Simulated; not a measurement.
# The self-interstitial Ga_i (6-fold void) in Ga2O3 (R-3c) at charge 0, part 2 of 2

One charge state (0) of a self-interstitial in Ga2O3 (R-3c), run in a cell of 80 host atoms with 1 Ga put in.

Plane-wave PAW DFT, PBEsol and r2SCAN; relaxation and single points of a defect supercell.

So far: The starting structure; Relaxing the atoms, PBEsol.

### Step 2. Relaxing the atoms, PBEsol (continued)

Level of this step: plane-wave PAW DFT, PBEsol; relaxation of all atoms of a defect supercell; PAW set soft_1.

The steps of the relaxation:

| step | energy less that of the first step (eV) | largest force component (eV/Å) |
| --- | --- | --- |
| 1 | 0.0000 | 10.8277 |
| 2 | -4.2092 | 4.2289 |
| 3 | -6.0545 | 0.6402 |
| 4 | -6.1339 | 1.5967 |
| 5 | -6.3654 | 0.4616 |
| 6 | -6.4237 | 0.6207 |
| 7 | -6.4574 | 0.1867 |
| 8 | -6.4606 | 0.0591 |
| 9 | -6.4628 | 0.0448 |
| 10 | -6.4630 | 0.0083 |

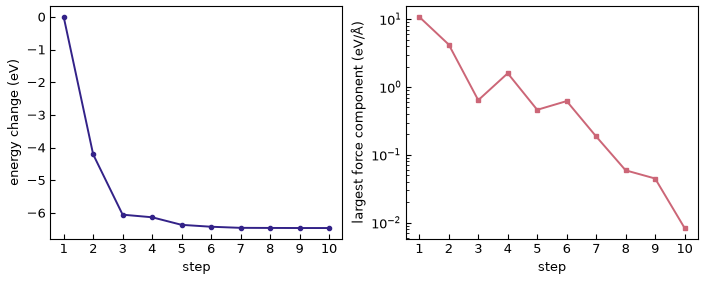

Energy and largest force along the relaxation.

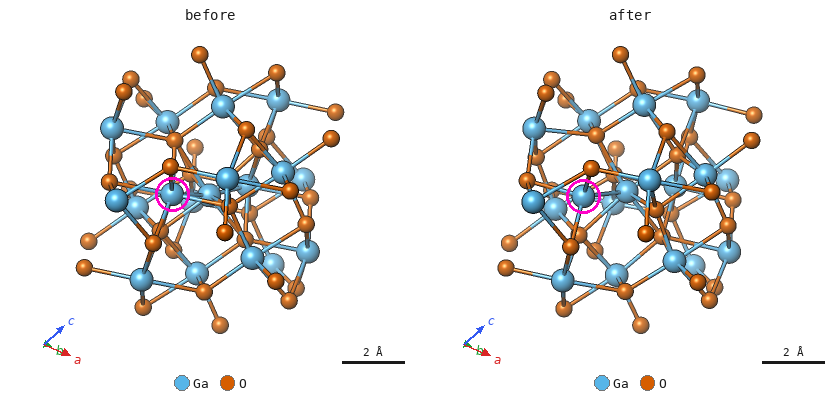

Before and after: the atoms that start within 5 Å of the centre. Ga61, which moves most, is ringed if it is among them.

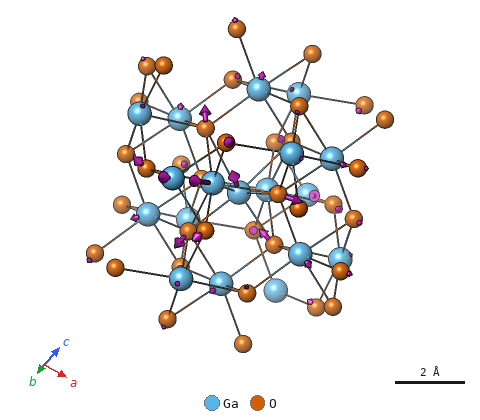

Displacements in the relaxation from the typed sites near the centre, exaggerated, the mean shift taken out; the longest in the cell stands for 0.51 Å.

The atoms that moved most (Å, from the sites as typed, ahead of the random displacement, the mean shift of all atoms taken out):

| atom | dx | dy | dz | length |
| --- | --- | --- | --- | --- |
| Ga61 | 0.000 | 0.001 | -0.511 | 0.511 |
| Ga13 | 0.000 | 0.002 | 0.361 | 0.361 |
| Ga81 | -0.013 | -0.172 | -0.211 | 0.273 |
| Ga62 | 0.000 | 0.003 | -0.254 | 0.254 |
| O49 | -0.120 | 0.172 | 0.065 | 0.220 |
| O28 | 0.208 | 0.021 | 0.065 | 0.219 |
| O80 | -0.087 | -0.187 | 0.065 | 0.216 |
| Ga14 | 0.000 | 0.002 | 0.200 | 0.200 |

The largest force component ends at 0.0083 eV/Å, within the tolerance of 0.02 eV/Å. The energy fell by 6.46 eV, counted from the randomly displaced start.

Neighbours of Ga81 at the end:

| atom | distance (Å) |
| --- | --- |
| O6 | 2.035 |
| O55 | 2.036 |
| O37 | 2.036 |
| O49 | 2.128 |
| O28 | 2.129 |
| O80 | 2.130 |
| Ga61 | 2.240 |
| Ga13 | 2.512 |

### Step 3. Levels and charges at this geometry

Defect states can disperse in a cell of this size, so the energy is taken again at a 2×2×2 shifted mesh, on the relaxed structure. This run also reports how far each state near the gap is spread, and the spin density at the nuclei.

The sampling is now a 2×2×2 shifted mesh.

File q0_M1.point/input.yaml:

```yaml
crystal:
  checkpoint: "../q0_M1.relax.run"
  host: checkpoint
basis:
  ecutwfc: 420
  xc_grid: 2
hamiltonian:
  xc: pbesol
  pseudopotentials: { kind: paw, paw: { folder: soft_1 }, xc_functional: pbe }
kpoints:
  mp_grid: { grid: [2, 2, 2], shift: [0.5, 0.5, 0.5] }
magnetization:
  spin_polarized: true
  initial_magnetization: 1
  spin_locking: { lock_magnetization: hard }
scf:
  occupations: { method: fermi_dirac, width: 0.01 }
  max_iter: 80
output:
  forces: true
  eigenvalues: true
  charged_corrections:
    epsilon: [4.48, 4.48, 4.34]
    static_epsilon: [13.08, 13.08, 18.82]
    defect_position: [0.011448, 0.008816, 0.479736]
  eigenstates: { localisation: true }
  populations: true
  efg: {}
checkpoint:
  read: "../q0_M1.relax.run"
  write: "../q0_M1.point.run"
  compress: false
  write_wavefunctions: false
  write_every: 100000
```

Run with:

```bash
$ dft run input.yaml --threads 4 --pin off --max-ram 15073MiB --backend cpu --events-out ev --progress --plain --runs-dir out
```

Numbers of over 12 decimals in the logs are rounded to 6 here.

Output:

```text
[...]
crystal.checkpoint: the structure is that of <dir>, a `relax` run, at its step 10: its result, under pbesol at a charge of 0 e; 81 atoms read, 0 with a starting moment; crystal.structure_sha256 for this input is
[...]
Crystal: 81 atoms, lattice volume = 776.784 Å³
Basis set: ecut = 420 eV, 15215 PW (Γ), exchange–correlation on 144×144×144 points (8 copies of the dense FFT grid, shifted against one another)
Bands: 440, of which v1, the nominal top of the filled ones, is band 359 counted from 1 (358 counted from 0)
Symmetry: 1 space group operations
[...]
k-points: 4 of 8 (time reversal used)
[...]
Stability of the state it starts from, as read at its close in the collinear treatment: not read negative (Ritz values of 1 − χ₀K, real part plus size of imaginary part, from 1.0 to 2.1, by its mixing steps under no symmetry); [...]
Starting moments: Σ|m| = 1 μB on 81 of 81 sites; this step starts from the density that it was given
[...]
iter 1 solved again at ethr=3.84e-5 eV; its pass at ethr=3.10e-3 eV (dr2=2.76e-1 eV) is discarded
[...]
SCF iter   9: F=-150470.843209 eV  HF=-150470.843209 eV  |F-HF|=2.04e-10  |Δ(HF+E_count)|=   2.99e-8  Δρ=7.12e-7 (↑6.73e-7 ↓7.12e-7)  dr2=1.21e-8  dr2_m=4.98e-10  M=1.000 μB ∫|m|=1.098 μB  ethr=1.39e-11  ⟨swp⟩=7.8  Hψ=14459  notcnv=0
SCF 1 converged in 9 iterations: F = -150470.843209 eV  dr2 = 1.21e-8
[...]
SCF converged after 9 iterations
[...]
Magnetization: 1.0000 μB (359.0000 up, 358.0000 down)
Absolute magnetization: 1.0220 μB (∫|ρ↑−ρ↓|, with the PAW one-centre terms)
[...]
Per-site moments (μB) at R_I (Å): [(0.00349827, 0.790086), (0.00428391, 0.794871), (0.00344244, 0.792634), [... 78 left out ...]
Free energy (F): -150470.843209 eV
[...]
Internal energy: -150470.843209 eV  (E = F + TS)
E sigma→0 (E₀):  -150470.843209 eV
Fermi energy:    13.436742 (↑ 13.813226, ↓ 13.069796) eV
[...]
--- Forces (eV/Å), atoms counted from 1 ---
  atom   1  Ga    -0.01294036    -0.00815602     0.05014145
  atom   2  Ga    -0.00224125    -0.00387375     0.03783978
  [... 1 atom left out ...]
  atom   4  Ga    -0.07800020    -0.14204927    -0.15856739
  [... 1 atom left out ...]
  atom   6  O      0.08200751     0.05961933     0.18997602
  [... 6 atoms left out ...]
  atom  13  Ga    -0.00007492     0.00063625    -0.10955287
  [... 14 atoms left out ...]
  atom  28  O      0.63730556    -0.06759303     0.20225921
  [... 8 atoms left out ...]
  atom  37  O      0.00684113    -0.10072077     0.19228769
  [... 11 atoms left out ...]
  atom  49  O     -0.26130584     0.58680161     0.20403340
  [... 5 atoms left out ...]
  atom  55  O     -0.08989422     0.04487979     0.19198981
  [... 5 atoms left out ...]
  atom  61  Ga     0.00162002    -0.00006312     0.56061654
  [... 18 atoms left out ...]
  atom  80  O     -0.37777892    -0.51829040     0.20202563
  atom  81  Ga    -0.00070796    -0.00418327    -0.68666489
  max |Σ_I F_I| component: 2.79e-5 eV/Å
--- PAW observables at the nuclei: V_zz in 10²¹ V/m², potentials from the cell's mean, atoms counted from 1 ---
  [... 6 lines on atoms farther from the defect left out ...]
  atom   4  Ga V_zz =    -4.281598   η = 0.4917   by run symmetry: allowed
            electrostatic potential = -4135.159932 V   contact ρ = 191123.402239 e/Å³   contact ρ_s (e/Å³): all electrons +0.680373, valence +0.671717
  [... 2 lines on atoms farther from the defect left out ...]
  atom   6  O  V_zz =    -2.842409   η = 0.9957   by run symmetry: allowed
[...]
atom  13  Ga V_zz =    -0.485783   η = 0.0040   by run symmetry: allowed
[...]
atom  28  O  V_zz =    +4.842518   η = 0.9555   by run symmetry: allowed
[...]
atom  37  O  V_zz =    -2.842324   η = 0.9975   by run symmetry: allowed
[...]
atom  49  O  V_zz =    +4.838406   η = 0.9570   by run symmetry: allowed
[...]
atom  55  O  V_zz =    -2.839944   η = 0.9998   by run symmetry: allowed
[...]
atom  61  Ga V_zz =   -11.148505   η = 0.0021   by run symmetry: allowed
[...]
atom  80  O  V_zz =    +4.844756   η = 0.9566   by run symmetry: allowed
[...]
atom  81  Ga V_zz =    -8.184130   η = 0.0020   by run symmetry: allowed
[...]
--- Band table (eV; the first three rows and the last of 8) ---
[...]
[... further k-points left out ...]
--- Löwdin populations: 81 sites ---
  site symbol       q [e]    m [muB]
     0     Ga     11.9882     0.0110
     1     Ga     11.9900     0.0125
  [... 1 atom left out ...]
     3     Ga     11.9919     0.0085
  [... 1 atom left out ...]
     5      O      6.6428     0.0092
  [... 6 atoms left out ...]
    12     Ga     12.0065     0.0084
  [... 14 atoms left out ...]
    27      O      6.6516     0.0496
  [... 8 atoms left out ...]
    36      O      6.6428     0.0092
  [... 11 atoms left out ...]
    48      O      6.6516     0.0495
  [... 5 atoms left out ...]
    54      O      6.6428     0.0092
  [... 5 atoms left out ...]
    60     Ga     12.2925     0.0948
  [... 18 atoms left out ...]
    79      O      6.6516     0.0496
    80     Ga     12.2210     0.0541
  spilling = 0.002483 (of n_electrons = 717.000000)
```

It took 5.6 min on 4 threads of Arm Neoverse V1, shared host; peak memory 6.5 GiB; 21 min of CPU time.

Under PBEsol at a 2×2×2 shifted mesh the largest force component on this structure is 0.69 eV/Å, so it isn't at rest in these settings.

States next to the filling edge at the first k-point, on the run's own zero (eigenstates.tsv). The participation number counts the atoms that a state is spread over, of 81; bands count from 0.

| spin | band | energy (eV) | occupation | participation | largest share on | share |
| --- | --- | --- | --- | --- | --- | --- |
| down | 352 | 9.080 | 1.00 | 34.4 | O49 | 0.06 |
| down | 353 | 9.081 | 1.00 | 41.8 | O28 | 0.05 |
| down | 354 | 9.083 | 1.00 | 39.6 | O76 | 0.05 |
| down | 355 | 9.180 | 1.00 | 16.0 | O18 | 0.10 |
| down | 356 | 9.189 | 1.00 | 18.9 | O19 | 0.09 |
| down | 357 | 12.161 | 1.00 | 54.3 | Ga61 | 0.06 |
| down | 358 | 13.275 | 0.00 | 14.0 | Ga61 | 0.17 |
| down | 359 | 14.241 | 0.00 | 75.0 | Ga14 | 0.02 |
| down | 360 | 15.202 | 0.00 | 33.5 | Ga62 | 0.12 |
| down | 361 | 15.286 | 0.00 | 65.2 | Ga21 | 0.03 |
| down | 362 | 15.319 | 0.00 | 56.6 | Ga41 | 0.04 |
| up | 353 | 9.063 | 1.00 | 43.4 | O28 | 0.04 |
| up | 354 | 9.066 | 1.00 | 38.8 | O76 | 0.05 |
| up | 355 | 9.139 | 1.00 | 16.6 | O18 | 0.11 |
| up | 356 | 9.149 | 1.00 | 20.5 | O19 | 0.09 |
| up | 357 | 12.095 | 1.00 | 44.6 | Ga61 | 0.07 |
| up | 358 | 13.127 | 1.00 | 15.7 | Ga61 | 0.16 |
| up | 359 | 14.211 | 0.00 | 75.7 | Ga14 | 0.02 |
| up | 360 | 15.176 | 0.00 | 33.3 | Ga62 | 0.11 |
| up | 361 | 15.265 | 0.00 | 65.2 | Ga21 | 0.03 |
| up | 362 | 15.298 | 0.00 | 56.6 | Ga41 | 0.04 |
| up | 363 | 15.344 | 0.00 | 55.3 | Ga14 | 0.06 |

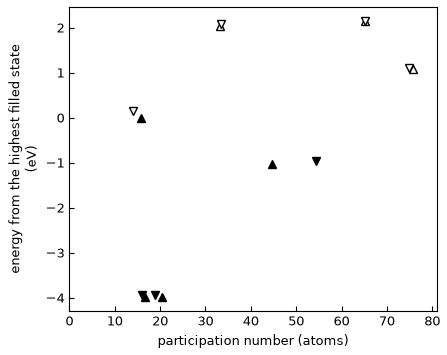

States next to the filling edge at the first k-point: energy against spread. Filled marks are occupied, open marks empty; triangles up and down are the spins.

Valence electrons by atom (Löwdin), nearest atoms first, with the excess over far atoms of the same element, which can also hold differences between inequivalent host sites (the log counts sites from 0):

| atom | distance from the centre (Å) | electrons | excess |
| --- | --- | --- | --- |
| Ga81 | 0.27 | 12.221 | 0.232 |
| O6 | 1.79 | 6.643 | -0.003 |
| O55 | 1.92 | 6.643 | -0.003 |
| O37 | 2.04 | 6.643 | -0.003 |
| O49 | 2.09 | 6.652 | 0.006 |
| O28 | 2.23 | 6.652 | 0.006 |
| Ga13 | 2.31 | 12.006 | 0.018 |
| O80 | 2.35 | 6.652 | 0.006 |

The largest moments in the atoms' spheres: O80 0.05, O28 0.05, O49 0.05, Ga61 0.03, Ga81 0.02, O27 0.01 μB.

Contact couplings A = (2/3) μ0 ge μB gN μN ρs / (2S h), for each element's most abundant magnetic isotope:

| atom | isotope | distance from the centre (Å) | contact spin density (e/Å³) | A (MHz) |
| --- | --- | --- | --- | --- |
| Ga61 | 69Ga | 2.46 | 6.17 | 983.4 |
| Ga81 | 69Ga | 0.27 | 2.55 | 407.2 |
| Ga64 | 69Ga | 5.69 | 1.79 | 286.0 |
| Ga14 | 69Ga | 4.99 | 1.73 | 276.2 |
| Ga11 | 69Ga | 6.17 | 1.67 | 266.9 |
| Ga62 | 69Ga | 5.04 | 1.47 | 233.9 |
| Ga52 | 69Ga | 5.17 | 1.40 | 223.1 |
| Ga2 | 69Ga | 5.01 | 1.40 | 223.0 |
| Ga32 | 69Ga | 5.15 | 1.40 | 223.0 |
| Ga63 | 69Ga | 6.23 | 1.29 | 206.4 |

### Step 4. Single point on the relaxed structure, r2SCAN

r2SCAN on the same structure is run to see how far the result rests on the functional, though not on the errors that semilocal functionals share; the sampling changes too, to one point at (¼, ¼, ¼), so differences hold both changes.

The sampling is now one point at (¼, ¼, ¼).

File q0_M1.r2scan/input.yaml:

```yaml
crystal:
  checkpoint: "../q0_M1.relax.run"
  host: checkpoint
basis:
  ecutwfc: 500
  xc_grid: 2
hamiltonian:
  xc: r2scan
  pseudopotentials: { kind: paw, paw: { folder: soft_1 } }
kpoints:
  mp_grid: { grid: [1, 1, 1], shift: [0.25, 0.25, 0.25] }
magnetization:
  spin_polarized: true
  initial_magnetization: 1
  spin_locking: { lock_magnetization: hard }
scf:
  occupations: { method: fermi_dirac, width: 0.01 }
  max_iter: 80
output:
  forces: true
  eigenvalues: true
  charged_corrections:
    epsilon: [4.48, 4.48, 4.34]
    static_epsilon: [13.08, 13.08, 18.82]
    defect_position: [0.011448, 0.008816, 0.479736]
checkpoint:
  write: "../q0_M1.r2scan.run"
  compress: false
  write_wavefunctions: false
  write_every: 100000
```

Output:

```text
[...]
Warning: This run holds its total moment fixed (magnetization.spin_locking.lock_magnetization: hard) and mixes its density by anderson or broyden (scf.mixing.algorithm, typed or taken by auto). [...]
[...]
Crystal: 81 atoms, lattice volume = 776.784 Å³
Basis set: ecut = 500 eV, 19749 PW (Γ), exchange–correlation on 160×160×160 points (8 copies of the dense FFT grid, shifted against one another)
Bands: 440, of which v1, the nominal top of the filled ones, is band 359 counted from 1 (358 counted from 0)
Symmetry: 1 space group operations
[...]
k-points: 1
[...]
Starting moments: Σ|m| = 1 μB on 81 of 81 sites
[...]
SCF iter   1: F=—  HF=-152419.289239 eV  |F-HF|=—  |Δ(HF+E_count)|=         —  Δρ=6.86e-2 (↑6.57e-2 ↓6.86e-2)  dr2=6.75e1  dr2_τ=1.19e0  dr2_m=2.10e-2  M=1.000 μB ∫|m|=1.091 μB  β_m=1.20  ethr=3.10e-3  ⟨swp⟩=6.0  Hψ=3140  notcnv=0
[...]
--- Forces (eV/Å), atoms counted from 1 ---
  atom   1  Ga    -0.00000048    -0.00147033    -0.01478030
  atom   2  Ga    -0.00466867     0.00325739     0.03438968
  [... 1 atom left out ...]
  atom   4  Ga    -0.04449044    -0.02173452    -0.07510863
  [... 1 atom left out ...]
  atom   6  O     -0.07958404    -0.03242404     0.00958487
  [... 6 atoms left out ...]
  atom  13  Ga    -0.00006050     0.00066038     0.02439105
  [... 14 atoms left out ...]
  atom  28  O      0.25936062     0.01568401     0.13166730
  [... 8 atoms left out ...]
  atom  37  O      0.00787931     0.08523513     0.01237281
  [... 11 atoms left out ...]
  atom  49  O     -0.14435891     0.21793106     0.13359722
  [... 5 atoms left out ...]
  atom  55  O      0.07067167    -0.04880806     0.01176914
  [... 5 atoms left out ...]
  atom  61  Ga     0.00156690    -0.00041030     0.02080860
  [... 18 atoms left out ...]
  atom  80  O     -0.11671416    -0.23248246     0.13093496
  atom  81  Ga    -0.00061240    -0.00396782    -0.22097039
  max |Σ_I F_I| component: 1.07e-3 eV/Å
--- Band table (eV) ---
[...]
[key lines of the parts left out:]
SCF converged after 16 iterations
Magnetization: 1.0000 μB (359.0000 up, 358.0000 down)
Free energy (F): -152404.718227 eV
Fermi energy:    13.352381 (↑ 13.915228, ↓ 13.001437) eV
```

The job ended after 2.6 min (4 threads; peak memory 4.6 GiB; 10 min of CPU time).

Under r2SCAN at one point at (¼, ¼, ¼) the largest force component on this structure is 0.26 eV/Å, so it isn't at rest in these settings. Filled and empty levels lie 0.36 eV apart, against 0.25 eV under PBEsol at the same k-points.

The largest moments in the atoms' spheres: O80 0.09, O28 0.09, O49 0.09, Ga61 0.05, Ga81 0.04, O27 0.01 μB.

From the caveats of place-levels on the PBEsol run of this state at a 2×2×2 shifted mesh, each cut to its opening words:

- charge 0 (1 μB): a band-filling correction moves a carrier to the host's band edge, which changes its energy by -1.696 eV
- charge 0 (1 μB): its displacements don't fall off away from the defect: farther atoms stand 0.027 Å off the host's places
- charge 0 (1 μB): its moments are held at its close (magnetization.spin_locking), by a field of 0.161 eV a Bohr magneton, and its energy and levels are of the state that this [...]

### Step 5. Results

```
charge                                                                 : 0
total moment                                                           : 1.00 μB, locked in the input
energy gained in the first finished relaxation of this state as set up : 6.46 eV, from the start as set up
largest displacement from the places given at the start (PBEsol)       : 0.51 Å
neighbours of Ga81 (PBEsol)                                            : O 2.04, O 2.04, O 2.04, O 2.13, O 2.13, O 2.13 Å
states at the filling edge                                             : highest filled above lowest empty
```

At charge 0 the cell relaxes by 6.46 eV from its start (a figure that depends in part on that start) in its first finished relaxation; after the last one (PBEsol) atoms stand up to 0.51 Å from the places given at the start. place-levels (PBEsol) holds charge 0 at 1 μB, and puts (+1/0) at 3.55 eV (with band filling) above the valence top, with a gap of 2.70 eV. The energy fell by 6.463 eV from the randomly displaced start; against the sites as typed, Ga61 ends farthest off, by 0.51 Å, once the mean shift is taken out. Under PBEsol at a 2×2×2 shifted mesh the largest force component on this structure is 0.69 eV/Å, so it isn't at rest in these settings. Under PBEsol at a 2×2×2 shifted mesh, the highest filled level lies above the lowest empty one, over k-points or spin channels, under a smearing of 0.01 eV. Under PBEsol at a 2×2×2 shifted mesh, the place-levels run that reads this state adds a band-filling term of -1.70 eV, which it does where it finds carriers beyond a band edge of the host. Under PBEsol the spin or a carrier reads as spread out; as far as it is, those hyperfine couplings shrink as the cell grows and aren't those of a centre alone. Under r2SCAN at one point at (¼, ¼, ¼), the place-levels run that reads this state adds a band-filling term of -0.55 eV, which it does where it finds carriers beyond a band edge of the host. Keep in mind: PBEsol makes the gap too small and tends to spread out bound carriers; force components of up to 0.69 eV/Å remain in a run at the final settings.

[Logs are printed without paths, hosts, clocks, repeated set-up lines and the standing remarks that a program may print on its own settings, such as how far it seeks lower states.]

[Hosts, paths, dates, database ids (printed as entryN), source tags and the programs' standing remarks are cut or masked in the printed files.]

[A defect's name tells the site on which it was built; relaxed atoms can leave that site.]

[For some hosts the program warned that the k-mesh of the response run may be too coarse for force constants and the static dielectric constant; such warnings are not shown here.]
